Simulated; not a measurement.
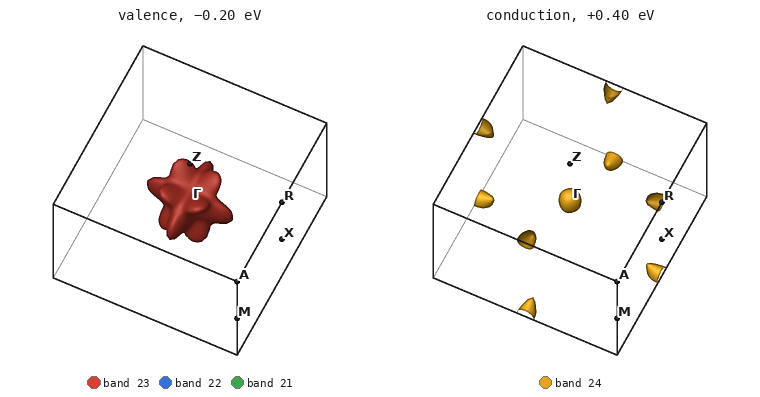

AlInSb$_{2}$ (P-4m2): constant-energy surfaces at both band edges (energies from each edge).

Level of theory: DFT PBE, scalar-relativistic, plane waves, PAW; levels and slopes on a dense k mesh at the converged density. No spin polarisation. Mesh 26×26×18, interpolated with the band slopes. The geometry was not relaxed. The cell comes from a database of computed structures, not from a measurement.

Masses come from a second pass at points close to the extrema; at the energies drawn a band may no longer be parabolic.

**What kind of gap has this crystal, and what size does the calculation give?**

The gap is direct, 0.46 eV at this level of theory (semilocal functionals give gaps that are too small, and can reorder valleys that lie close).

**Give the valleys and their effective masses.**

Valence band (extrema up to 0.20 eV from the edge): one maximum at Γ, two bands meeting there, with masses of 0.029 and 2.31 mₑ along x, 0.029 and 2.31 mₑ along y and 0.34 mₑ along z. Band 23 forms the valence edge; band 22 meets it there and band 21 begins 0.15 eV lower (at Γ).
Conduction band (extrema up to 0.40 eV from the edge): one minimum at Γ, principal masses 0.032, 0.032 and 0.049 mₑ; two equivalent minima at R, 0.23 eV above the edge, principal masses 0.086, 0.12 and 0.25 mₑ. Band 24 forms the conduction edge.

Where one band's surface lies inside another's, the outer one hides all or part of it.

Spin-orbit coupling, left out here, can change the gap, its kind, the place of the band edges and the masses, since the compound holds In and Sb.

Time for the whole run: 6.4 min on 1 thread of Arm Neoverse V1, on a shared host, peak memory 1.8 GiB.
